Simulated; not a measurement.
# Optical spectrum of Ba2EuN2 (model structure), level by level

Aim: to see which settings the spectrum of Ba2EuN2 (model structure) depends on, and what each costs. The cell was made here by substitution or stacking, whether or not such a phase is known.

Main program and level: unnamed code; DFT, PBE+U, plane-wave PAW, default files, scalar-relativistic, independent-particle optical response without local fields.

## (1) Set-up

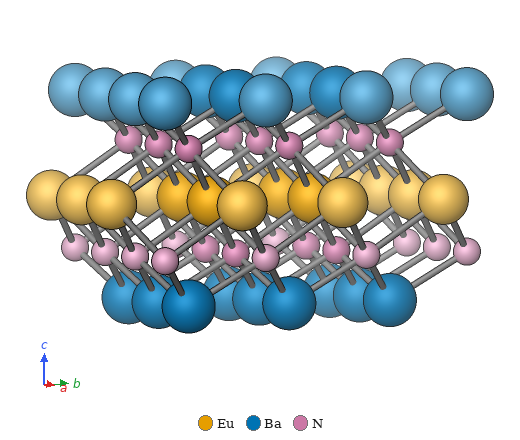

Start, viewed from the side, with the c axis up; europium orange, barium blue, nitrogen pink. 2×2×1 cells are drawn. Some periodic images of atoms are drawn too.

The cell holds 5 atoms: 1 Eu, 2 Ba and 2 N. Its edges and angles: a = 3.938 Å, b = 3.938 Å, c = 35.622 Å, α = 90.0°, β = 90.0°, γ = 120.0°. All Ca replaced by Eu in a single layer of Ba2CaN2. Vacuum lies along c. The height across the vacuum is the one that the program set for its solve, not the one typed.

Coordinates:

```cif
data_structure
_symmetry_space_group_name_H-M 'P 1'
_symmetry_Int_Tables_number 1
_cell_length_a 3.9377
_cell_length_b 3.9377
_cell_length_c 35.6224
_cell_angle_alpha 90.000
_cell_angle_beta 90.000
_cell_angle_gamma 120.000
_cell_volume 478.34
loop_
_atom_site_label
_atom_site_type_symbol
_atom_site_fract_x
_atom_site_fract_y
_atom_site_fract_z
_atom_site_occupancy
Eu1 Eu 0.66667 0.33333 0.30541 1
Ba2 Ba 0.00000 0.00000 0.22244 1
Ba3 Ba 0.33333 0.66667 0.38838 1
N4 N 0.00000 0.00000 0.34974 1
N5 N 0.33333 0.66667 0.26108 1
```

## (2) Relaxation

The structure was built or cut out here, so it is relaxed before any spectrum is computed.

This step: DFT, PBE+U, plane-wave PAW, default files, scalar-relativistic, relaxation.

Contents of input.yaml:

```yaml
crystal:
  lattice:
    - [3.9376759, 0.0, 0.0]
    - [-1.96883796, 3.41012737, 0.0]
    - [0.0, 0.0, 21.75876208]
  atoms:
    - { symbol: Eu, position: [0.66666667, 0.33333333, 0.5], spin: 7.0 }
    - { symbol: Ba, position: [0.0, 0.0, 0.36416507] }
    - { symbol: Ba, position: [0.33333333, 0.66666667, 0.63583493] }
    - { symbol: "N", position: [0.0, 0.0, 0.5725753] }
    - { symbol: "N", position: [0.33333333, 0.66666667, 0.4274247] }
  periodic: [true, true, false]
magnetization:
  spin_polarized: true
kpoints:
  mp_grid: { grid: [8, 8, 1] }
scf:
  occupations: { method: fermi_dirac, width: 0.05 }
hamiltonian:
  xc: pbe
  pseudopotentials: { kind: paw }
  hubbard: [{ species: Eu, l: f, u_eff: 6 }]
output:
  forces: true
  stress: true
relax:
  f_tol: 0.02
  max_steps: 50
  cell: {}
```

On the command line:

```console
$ dft run input.yaml --threads 4 --pin off --max-ram 8192MiB --backend cpu --events-out ev --progress --plain --runs-dir out
```

Numbers of over 12 decimals in the logs are rounded to 6 here.

The log of the run:

```text
[...]
- [-1.934903, 3.351350, 0]
    - [0, 0, 35.622400]
  atoms:
    - { symbol: Eu, position: [0.666667, 0.333333, 0.305408] }
    - { symbol: Ba, position: [-4.6220010740397187e-17, -3.852701330170575e-17, 0.222555] }
    - { symbol: Ba, position: [0.333333, 0.666667, 0.388261] }
    - { symbol: N, position: [-4.562670108559717e-17, -3.9120322956505774e-17, 0.351628] }
    - { symbol: N, position: [0.333333, 0.666667, 0.259189] }
[key lines of the parts left out:]
SCF converged after 10 iterations
Magnetization: 6.9162 μB (26.9581 up, 20.0419 down)
Free energy (F): -21435.559545 eV
Fermi energy:    -2.152409 eV
P = ½ c Tr σ = 0.0008 N/m
```

The job ended after 83 s (4 threads of Arm Neoverse V2, shared host; peak memory 1.2 GiB; 5.1 min of CPU time).

With the open boundary the program solves in a cell lengthened to 35.6 Å along the normal; volumes below are of that cell.

The steps of the relaxation:

| step | energy less that of the first step (eV) | largest force component (eV/Å) | volume (Å³) |
| --- | --- | --- | --- |
| 1 | 0.0000 | 0.5575 | 478.34 |
| 2 | 0.3976 | 1.8317 | 466.07 |
| 3 | -0.0662 | 0.1801 | 470.82 |
| 4 | -0.0700 | 0.2267 | 467.03 |
| 5 | -0.0810 | 0.0282 | 464.08 |
| 6 | -0.0816 | 0.0042 | 462.97 |
| 7 | -0.0818 | 0.0002 | 462.51 |
| 8* | -0.0780 | 0.0002 | 462.51 |
| 9 | -0.0782 | 0.0006 | 461.99 |
| 10* | -0.0780 | 0.0006 | 461.99 |
| 10* | -0.0780 | 0.0006 | 461.99 |

Relaxation steps marked * repeat the geometry before them on a plane-wave basis chosen anew for their cell, so energy and pressure can jump there. Relaxation step 2 was tried and not accepted.

Forces are held to the 12 operations that the run works with; a distortion that breaks them can't arise in this run.

| cell as run | before | after | change |
| --- | --- | --- | --- |
| a (Å) | 3.938 | 3.870 | -1.7 % |
| b (Å) | 3.938 | 3.870 | -1.7 % |

The atoms that moved most (Å, along periodic axes as changes of fractional coordinates times the final cell, across vacuum about the mean position):

| atom | dx | dy | dz | length |
| --- | --- | --- | --- | --- |
| N4 | 0.000 | 0.000 | 0.067 | 0.067 |
| N5 | 0.000 | 0.000 | -0.067 | 0.067 |

The relaxed structure:

```xyz
5
Lattice="3.8698 0.0000 0.0000 -1.9349 3.3513 0.0000 0.0000 0.0000 35.6224" Properties=species:S:1:pos:R:3
Eu    1.9349    1.1171   10.8794
Ba    0.0000    0.0000    7.9280
Ba    0.0000    2.2342   13.8308
N     0.0000    0.0000   12.5258
N     0.0000    2.2342    9.2329
```

The relaxation ends with a largest force component of 5.9e-4 eV/Å.

## (3) Spectrum

With the density converged, the vertical transitions are summed over the zone.

This step: DFT, PBE+U, plane-wave PAW, default files, scalar-relativistic, independent-particle optical response without local fields.

Contents of input.yaml:

```yaml
crystal:
  lattice:
    - [3.8698056301, 5.7e-09, 0.0]
    - [-1.93490282, 3.3513499805, 0.0]
    - [0.0, 0.0, 20.9]
  atoms:
    - { symbol: Eu, position: [0.6666666667, 0.3333333333, 0.5], spin: 7.0 }
    - { symbol: Ba, position: [0.0, 0.0, 0.3587837205] }
    - { symbol: Ba, position: [0.3333333333, 0.6666666667, 0.6412162795] }
    - { symbol: "N", position: [0.0, 0.0, 0.5787778888] }
    - { symbol: "N", position: [0.3333333333, 0.6666666667, 0.4212221112] }
magnetization:
  spin_polarized: true
kpoints:
  mp_grid: { grid: [10, 10, 1] }
scf:
  occupations: { method: fermi_dirac, width: 0.1 }
hamiltonian:
  xc: pbe
  pseudopotentials: { kind: paw }
  hubbard: [{ species: Eu, l: f, u_eff: 6 }]
output:
  optics:
    e_range: [0, 15]
    de: 0.05
    sigma: 0.15
    drude_damping: 0.03
    nscf_kmesh: { grid: [15, 15, 1] }
    bands: { spectra_wanted_up_to: 15 }
```

The log of the run:

```text
[...]
Crystal: 5 atoms, lattice volume = 271.054 Å³
Basis set: ecut = 420 eV, 5337 PW (Γ)
Bands: 37, of which v1, the nominal top of the filled ones, is band 24 counted from 1 (23 counted from 0)
[...]
k-points: 14 of 100
[...]
SCF 1 converged in 18 iterations: F = -21435.586230 eV  dr2 = 1.57e-12
[...]
SCF converged after 46 iterations (28 of them in the search for the orbital order of the open f shells)
Magnetization: 6.8564 μB (26.9282 up, 20.0718 down)
[...]
Free energy (F): -21435.586230 eV
[...]
Fermi energy:    3.336556 eV
[...]
(head of the table of spectra)
# intraband_term = drude
# n_periodic_directions = 3
# eps1_interband_at_0(xx yy zz xy xz yz) = 16.068627 16.068627 10.515448 0.000000 0.000000 0.000000
# eps1_interband_at_0_completed(xx yy zz) = 16.095439 16.095439 10.542150
# k_sum = mesh_cells
# eps2_relative_error = 0.0003
# drude_weight_relative_error = 0.0050
# eps1_interband_at_0_relative_error = 0.0082
# f_sum_interband_n_eff(xx yy zz) = 35.143260 35.143260 35.413135
# f_sum_interband_n_eff_momentum_only(xx yy zz) = 36.444428 36.444428 36.496414
# fermi_ev = 3.336621
# fermi_mp_grid = 15 15 1
# fermi_mp_shift = 0 0 0
# occupation_method = fermi_dirac
# smearing_width_ev = 1e-1
# drude_damping_ev = 3e-2
# drude_plasma_energy_squared_ev2(xx yy zz xy xz yz) = 1.052594 1.052594 0.002800 -0.000000 0.000000 -0.000000
# drude_plasma_energy_ev(xx yy zz) = 1.025960 1.025960 0.052914
# f_sum_intraband_n_eff(xx yy zz) = 0.206920 0.206920 0.000550
# f_sum_n_eff(xx yy zz) = 35.350180 35.350180 35.413686 of n_electrons = 47.000000
```

The job ended after 9.5 min (4 threads; peak memory 3.7 GiB).

Read-outs, printed or worked out from the files:

```
magnetization                                       : 6.856 μB
absolute magnetization                              : 7.325 μB
site moments                                        : 6.749, 0.001998, 0.001998, -0.1078, -0.1078 μB
strongest absorbance peak                           : 3.243 eV
peak absorbance                                     : 17.61 %
bands summed                                        : 113
spectra valid up to                                 : 19.58 eV
program's estimate of the k-sum error in Im epsilon : 0.03 %
electrons in the f-sum                              : 35.35
```

The absorbance of the free sheet, E ∥ x or y has structure finer than the step of the table below, so its rows give means over 1 eV, whole bins alone (the curve runs from 0.3 to 15 eV). Peaks (eV: height): 3.2: 17.6, 7.2: 11.8, 9.1: 11.0, 12.6: 8.73, 14.7: 15.0.

The absorbance of the free sheet, E ∥ x or y by photon energy; means over each step:

| photon energy (eV) | absorbance of the free sheet, E ∥ x or y (%) |
| --- | --- |
| 1 | 2.96 |
| 2 | 6.53 |
| 3 | 14.9 |
| 4 | 10.7 |
| 5 | 8.05 |
| 6 | 9.76 |
| 7 | 10.3 |
| 8 | 9.86 |
| 9 | 9.67 |
| 10 | 5.71 |
| 11 | 4.46 |
| 12 | 5.47 |
| 13 | 6.65 |
| 14 | 10.5 |

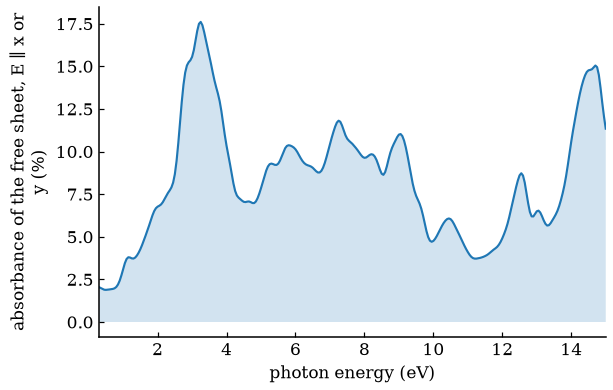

Absorbance of the free sheet, E ∥ x or y against photon energy.

## (4) Open boundary along the normal

A sheet's results per area should not hang on the cell's height; this step tests that.

Changes to input.yaml since step 3:

```diff
@@ -11,2 +11,3 @@
     - { symbol: "N", position: [0.3333333333, 0.6666666667, 0.4212221112] }
+  periodic: [true, true, false]
 magnetization:
```

The log of the run:

```text
[...]
Crystal: 5 atoms, lattice volume = 461.773 Å³
Basis set: ecut = 420 eV, 9119 PW (Γ)
Bands: 37, of which v1, the nominal top of the filled ones, is band 24 counted from 1 (23 counted from 0)
[...]
k-points: 14 of 100
[...]
SCF 1 converged in 16 iterations: F = -21435.586166 eV  dr2 = 3.79e-12
[...]
SCF converged after 42 iterations (26 of them in the search for the orbital order of the open f shells)
Magnetization: 6.8567 μB (26.9284 up, 20.0716 down)
[...]
Free energy (F): -21435.586166 eV
[...]
Fermi energy:    -2.250607 eV
[...]
(head of the table of spectra)
# intraband_term = drude
# n_periodic_directions = 2
[...]
# eps1_interband_at_0_completed(xx yy zz) = 9.844866 9.844866 6.617291
# k_sum = mesh_cells
# eps2_relative_error = 0.0003
# drude_weight_relative_error = 0.0042
# eps1_interband_at_0_relative_error = 0.0037
# f_sum_interband_n_eff(xx yy zz) = 36.165998 36.165998 36.389630
# f_sum_interband_n_eff_momentum_only(xx yy zz) = 37.311097 37.311097 37.355932
# fermi_ev = -2.250293
# fermi_mp_grid = 15 15 1
# fermi_mp_shift = 0 0 0
# occupation_method = fermi_dirac
# smearing_width_ev = 1e-1
# drude_damping_ev = 3e-2
[...]
# drude_plasma_energy_ev(xx yy zz) = 0.785507 0.785507 0.000000
# f_sum_intraband_n_eff(xx yy zz) = 0.206640 0.206640 0.000000
# f_sum_n_eff(xx yy zz) = 36.372638 36.372638 36.389630 of n_electrons = 47.000000
```

The job ended after 9.1 min (4 threads; peak memory 4 GiB; 29 min of CPU time).

Numbers from this step:

| Item | Value |
| --- | --- |
| magnetization | 6.857 μB |
| site moments | 6.749, 0.002003, 0.002003, -0.1078, -0.1078 μB |
| strongest absorbance peak | 3.237 eV |
| peak absorbance | 17.75 % |
| bands summed | 162 |
| spectra valid up to | 23.19 eV |
| electrons in the f-sum | 36.37 |

The absorbance of the free sheet has structure finer than the step of the table below, so its rows give means over 0.5 eV, whole bins alone (the curve runs from 0.3 to 15 eV). Peaks (eV: height): base run 3.25: 17.6, 7.25: 11.8, 9.05: 11.0, 12.55: 8.73, 14.70: 15.0; open boundary along the normal 3.25: 17.7, 7.25: 11.8, 9.05: 11.0, 12.55: 8.98, 14.70: 15.6.

The runs together. Absorbance of the free sheet against photon energy; means over each step:

| photon energy (eV) | base run (%) | open boundary along the normal (%) |
| --- | --- | --- |
| 1.0 | 3.01 | 3.01 |
| 1.5 | 4.41 | 4.40 |
| 2.0 | 6.66 | 6.68 |
| 2.5 | 9.52 | 9.50 |
| 3.0 | 15.9 | 15.9 |
| 3.5 | 15.6 | 15.6 |
| 4.0 | 10.5 | 10.4 |
| 4.5 | 7.16 | 7.11 |
| 5.0 | 7.96 | 8.09 |
| 5.5 | 9.54 | 9.42 |
| 6.0 | 10.0 | 10.1 |
| 6.5 | 9.02 | 9.00 |
| 7.0 | 10.4 | 10.4 |
| 7.5 | 10.9 | 10.9 |
| 8.0 | 9.82 | 9.78 |
| 8.5 | 9.20 | 9.24 |
| 9.0 | 10.6 | 10.5 |
| 9.5 | 7.58 | 7.62 |
| 10.0 | 5.09 | 5.06 |
| 10.5 | 5.78 | 5.82 |
| 11.0 | 4.21 | 4.08 |
| 11.5 | 3.91 | 4.11 |
| 12.0 | 5.08 | 4.88 |
| 12.5 | 7.92 | 8.01 |
| 13.0 | 6.32 | 6.36 |
| 13.5 | 6.27 | 6.26 |
| 14.0 | 10.5 | 10.4 |
| 14.5 | 14.6 | 14.7 |

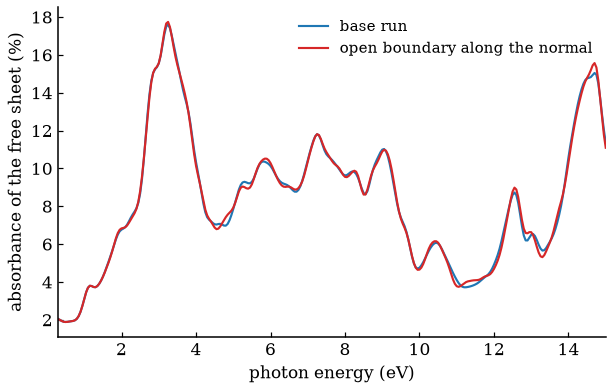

Absorbance of the free sheet against photon energy.

The strongest peak stays at 3.24 eV, at about the same cost.

## (5) Functional LDA

Another local or semilocal functional on the same cell shows how much of the result is the choice of functional.

This step: DFT, LDA+U, plane-wave PAW, default files, scalar-relativistic, independent-particle optical response without local fields.

Changes to input.yaml since step 4:

```diff
@@ -11,3 +11,2 @@
     - { symbol: "N", position: [0.3333333333, 0.6666666667, 0.4212221112] }
-  periodic: [true, true, false]
 magnetization:
@@ -19,3 +18,3 @@
 hamiltonian:
-  xc: pbe
+  xc: lda
   pseudopotentials: { kind: paw }
```

The log of the run:

```text
[...]
Crystal: 5 atoms, lattice volume = 271.054 Å³
Basis set: ecut = 420 eV, 5337 PW (Γ)
Bands: 37, of which v1, the nominal top of the filled ones, is band 24 counted from 1 (23 counted from 0)
[...]
k-points: 14 of 100
[...]
SCF 1 converged in 20 iterations: F = -20875.117674 eV  dr2 = 1.66e-13
[...]
SCF converged after 35 iterations (15 of them in the search for the orbital order of the open f shells)
Magnetization: 6.8566 μB (26.9283 up, 20.0717 down)
[...]
Free energy (F): -20875.117674 eV
[...]
Fermi energy:    3.086557 eV
[...]
(head of the table of spectra)
# intraband_term = drude
# n_periodic_directions = 3
[...]
# eps1_interband_at_0_completed(xx yy zz) = 16.370502 16.370502 10.480411
# k_sum = mesh_cells
# eps2_relative_error = 0.0002
# drude_weight_relative_error = 0.0038
# eps1_interband_at_0_relative_error = 0.0081
# f_sum_interband_n_eff(xx yy zz) = 35.184173 35.184173 35.446246
# f_sum_interband_n_eff_momentum_only(xx yy zz) = 36.511953 36.511953 36.564119
# fermi_ev = 3.086614
# fermi_mp_grid = 15 15 1
# fermi_mp_shift = 0 0 0
# occupation_method = fermi_dirac
# smearing_width_ev = 1e-1
# drude_damping_ev = 3e-2
[...]
# drude_plasma_energy_ev(xx yy zz) = 1.007240 1.007240 0.037490
# f_sum_intraband_n_eff(xx yy zz) = 0.199437 0.199437 0.000276
# f_sum_n_eff(xx yy zz) = 35.383610 35.383610 35.446522 of n_electrons = 47.000000
```

Elapsed: 9.1 min, on 4 threads; peak memory 3.6 GiB; 32 min of CPU time.

Read-outs, printed or worked out from the files:

```
absolute magnetization                              : 7.267 μB
site moments                                        : 6.739, 0.002090, 0.002090, -0.09471, -0.09471 μB
strongest absorbance peak                           : 3.197 eV
peak absorbance                                     : 17.96 %
bands summed                                        : 113
spectra valid up to                                 : 19.59 eV
program's estimate of the k-sum error in Im epsilon : 0.02 %
electrons in the f-sum                              : 35.38
```

The absorbance of the free sheet has structure finer than the step of the table below, so its rows give means over 1 eV, whole bins alone (the curve runs from 0.3 to 15 eV). Peaks (eV: height): base run 3.2: 17.6, 7.2: 11.8, 9.1: 11.0, 12.6: 8.73, 14.7: 15.0; functional LDA 3.2: 18.0, 7.2: 11.7, 8.9: 11.1, 12.3: 8.91, 14.4: 14.9.

The runs together. Table of absorbance of the free sheet by photon energy; means over each step:

| photon energy (eV) | base run (%) | functional LDA (%) |
| --- | --- | --- |
| 1 | 2.96 | 3.11 |
| 2 | 6.53 | 7.02 |
| 3 | 14.9 | 15.5 |
| 4 | 10.7 | 10.3 |
| 5 | 8.05 | 8.16 |
| 6 | 9.76 | 9.70 |
| 7 | 10.3 | 10.2 |
| 8 | 9.86 | 9.91 |
| 9 | 9.67 | 9.74 |
| 10 | 5.71 | 5.74 |
| 11 | 4.46 | 4.64 |
| 12 | 5.47 | 6.55 |
| 13 | 6.65 | 5.79 |
| 14 | 10.5 | 11.6 |

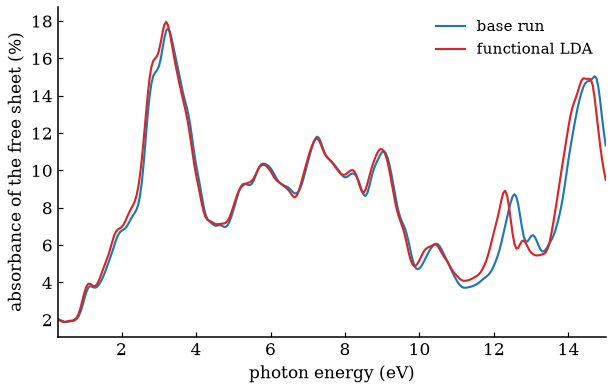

Absorbance of the free sheet against photon energy.

The strongest peak goes from 3.24 to 3.20 eV, at about the same cost.

(Continued in part 2 of 2.)

[Logs are printed without paths, hosts, clocks, repeated set-up lines and the standing remarks that a program may print on its own settings, such as how far it seeks lower states.]

[Hosts, paths, dates, database ids (printed as entryN), source tags and the programs' standing remarks are cut or masked in the printed files.]
